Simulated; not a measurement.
# KI: n-type power factor against doping

KI in the cubic space group Fm3̄m, with a = 7.066 Å, at 300 K. The bands were computed in Quantum ESPRESSO with PBE on 14 × 14 × 14 k-points. The curves assume rigid bands and one relaxation time τ for all carriers.

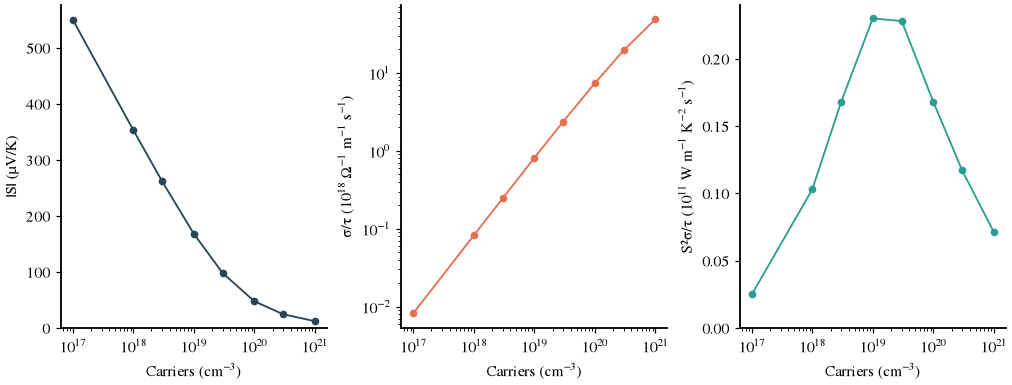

More electrons conduct better but lower |S|; S²σ weighs the two. Of the dopings shown, 10¹⁹ cm⁻³ gives the largest S²σ/τ, 2.30 × 10¹⁰ W m⁻¹ K⁻² s⁻¹, with |S| = 168 µV/K. To turn this into a power factor one needs τ, which these bands don't give: with τ = 10 fs it would be 2.3 µW cm⁻¹ K⁻². Whether the crystal can be doped that far is another question. Spin–orbit coupling is left out.

Measured cost of this study's runs, whether or not they are used above (Quantum ESPRESSO's pw.x, PBE, KI, 2 atoms, cutoff 72 Ry), all on 8 MPI ranks of Intel Xeon 6975P-C (Granite Rapids), shared host:

| run | k-mesh | dense mesh | wall time |
| --- | --- | --- | --- |
| SCF | 6×6×6 | – | 4.2 s |
| states at fixed density | 14×14×14 | 14×14×14 | 17 s |
| bands at fixed density | – | – | 26 s |

Each time is that of one step. Some steps read the files of earlier runs, which need not all be listed here.

[This study's Quantum ESPRESSO runs used version 7.5.]
